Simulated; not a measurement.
HBr: geometry relaxation

HBr, computed with RKS PBE0-D4/def2-TZVP.

Figures and captions count atoms from 1; the log counts them from 0 in places.

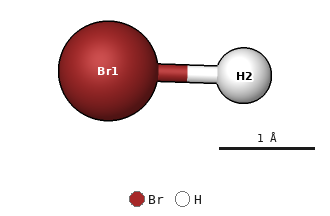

Figure 1. The structure as given in the input (ball-and-stick view, seen at a tilt; atoms are numbered from 1 in the order of the input).

## Input
```yaml
crystal:
  periodic: [false, false, false]
  atoms:
    - {symbol: Br, position_ang: [2.542022, -0.641172, 1.591759]}
    - {symbol: H, position_ang: [1.309698, -0.412319, 0.907731]}
basis:
  gaussian: {orbitals: def2-TZVP}
hamiltonian: {xc: pbe0, dispersion: d4}
relax: {f_tol: 0.005, max_steps: 200}
```

Hardware: 8 threads of Intel Xeon, 31 GiB of memory available, shared host.

Run as:
```bash
dft run in.yaml --threads 8 --pin off --events-out ev --progress --plain --max-ram 19148MiB
```

## What the program printed
```
Functional definition: PBE0
  name "PBE0"
  cite "Adamo & Barone, J. Chem. Phys. 110, 6158 (1999) doi:10.1063/1.478522"
  cite "Perdew, Burke & Ernzerhof, Phys. Rev. Lett. 77, 3865 (1996) doi:10.1103/PhysRevLett.77.3865"
  parent pbe
  parameter a = 0.25
  parameter kappa = 0.804
  parameter beta = 0.06672455060314922
  exchange = (1 - a)*pbe_x(kappa = kappa, mu = beta*pi^2/3) + a*exact_x
  correlation = pbe_c(beta = beta)
457 factors; their error is unknown
mean field evaluation 1: about -70054.0290 eV, gradient 6.5e0 eV
mean field evaluation 2: about -70054.0949 eV, gradient 3.6e0 eV
mean field evaluation 4: about -70054.1314 eV, gradient 7.0e-2 eV
mean field evaluation 8: about -70054.5721 eV, gradient 6.0e-3 eV
mean field -70054.57208495 eV, -2574.4580394274 hartree, gradient 2.2e-5 eV, S^2 0.000000; 0 other end points of the search recorded, 0 dependent functions left out
the calculation of the forces begins
reference -70054.57210223 eV, -2574.4580400626 hartree; 18, 18 occupied and 36, 36 virtual orbitals, 457 factors
relax step   1: F+E_penalty+E_count = -70054.57760670 eV  Δ(F+E_penalty+E_count) = +0.000e0 eV  max|allowed force component| = 1.622e-1 eV/Å  Δτ_max = 0.0000 Å  (24 SCF iters, accepted)
these checks for a lower state are left out or cut short: starts, cluster_reference, orbital_swaps, neighbouring_geometries, increment
457 factors; their error is unknown
mean field evaluation 16: about -70054.1322 eV, gradient 2.1e-4 eV
mean field -70054.57276064 eV, -2574.4580642586 hartree, gradient 9.2e-6 eV, S^2 0.000000; 0 other end points of the search recorded, 0 dependent functions left out
the calculation of the forces begins
reference -70054.57277792 eV, -2574.4580648936 hartree; 18, 18 occupied and 36, 36 virtual orbitals, 457 factors
relax step   2: F+E_penalty+E_count = -70054.57828038 eV  Δ(F+E_penalty+E_count) = -6.737e-4 eV  max|allowed force component| = 2.855e-2 eV/Å  Δτ_max = 0.0030 Å  (29 SCF iters, accepted)
these checks for a lower state are left out or cut short: starts, cluster_reference, orbital_swaps, neighbouring_geometries, increment
457 factors; their error is unknown
mean field -70054.57278216 eV, -2574.4580650495 hartree, gradient 9.1e-6 eV, S^2 0.000000; 0 other end points of the search recorded, 0 dependent functions left out
the calculation of the forces begins
reference -70054.57279944 eV, -2574.4580656844 hartree; 18, 18 occupied and 36, 36 virtual orbitals, 457 factors
relax step   3: F+E_penalty+E_count = -70054.57830148 eV  Δ(F+E_penalty+E_count) = -2.109e-5 eV  max|allowed force component| = 1.800e-4 eV/Å  Δτ_max = 0.0006 Å  (29 SCF iters, accepted)
457 factors; their error is unknown
mean field evaluation 32: about -70054.1322 eV, gradient 1.2e-4 eV
```

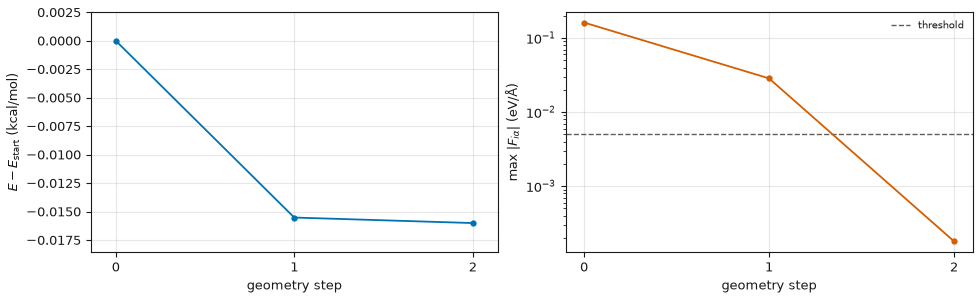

Figure 2. Progress of the relaxation, step by step (the first geometry is step 0 here and step 1 in the log). The atoms keep their places after the best rigid fit (all moves are under 0.005 Å). Among the contacts that change: Br1–H2 1.428 → 1.421 Å. The energy falls by 0.02 kcal/mol in 2 geometry steps. Largest force component: 0.16 eV/Å at the start, 0.00018 eV/Å at the end. (Atoms are counted from 1 in the order of the input.)

```
mean field -70054.57278216 eV, -2574.4580650495 hartree, gradient 9.1e-6 eV, S^2 0.000000; 1 other end points of the search recorded, 0 dependent functions left out
the calculation of the forces begins
reference -70054.57279944 eV, -2574.4580656844 hartree; 18, 18 occupied and 36, 36 virtual orbitals, 457 factors
Total energy: -70054.57831875 eV, -2574.4582685155 hartree
Atom 0 at     2.538847    -0.640582     1.589997 Å, force     0.000180    -0.000033     0.000100 eV/Å
Atom 1 at     1.312873    -0.412909     0.909493 Å, force    -0.000180     0.000033    -0.000100 eV/Å
Dipole moment:    -0.171173     0.031788    -0.095013 e Å
```

## Trajectory as extended XYZ (Å, eV, eV/Å), 3 frames, from step=1 to step=3
```
2
Properties=species:S:1:pos:R:3:forces:R:3 step=1 energy=-70054.57761
Br    2.5420   -0.6412    1.5918   -0.1622   0.0301  -0.0900
H     1.3097   -0.4123    0.9077    0.1622  -0.0301   0.0900
2
Properties=species:S:1:pos:R:3:forces:R:3 step=2 energy=-70054.57828
Br    2.5394   -0.6407    1.5903   -0.0285   0.0053  -0.0158
H     1.3123   -0.4128    0.9092    0.0285  -0.0053   0.0158
2
Properties=species:S:1:pos:R:3:forces:R:3 step=3 energy=-70054.57830
Br    2.5388   -0.6406    1.5900    0.0002   0.0000   0.0001
H     1.3129   -0.4129    0.9095   -0.0002   0.0000  -0.0001
```

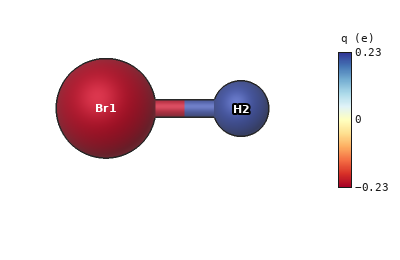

Figure 3. Mulliken charges, as the colour of each atom (ball-and-stick view, seen on its broad side; atoms are numbered from 1 in the order of the input; Mulliken charges depend strongly on the basis). By element: Br −0.22 and H +0.22 e.

## Results in brief

```json
{"quantity": "outcome", "value": "converged"}
{"quantity": "total energy", "value": "−70054.5783 eV"}
{"quantity": "mean-field energy", "value": "−70054.5728 eV"}
{"quantity": "dispersion energy", "value": "−0.0055 eV"}
{"quantity": "SCF solution under orbital rotations", "value": "stable"}
{"quantity": "largest force (length of the vector) at the end", "value": "under 0.001 eV/Å"}
{"quantity": "dipole moment", "value": "0.95 D"}
{"quantity": "peak memory", "value": "0.52 GiB"}
```

Cost: the PBE0-D4/def2-TZVP relaxation behind this (2 atoms in its input) needed 0.4 s (wall time) on 8 threads of Intel Xeon 6975P-C. The machine was shared, and the program was a development build.
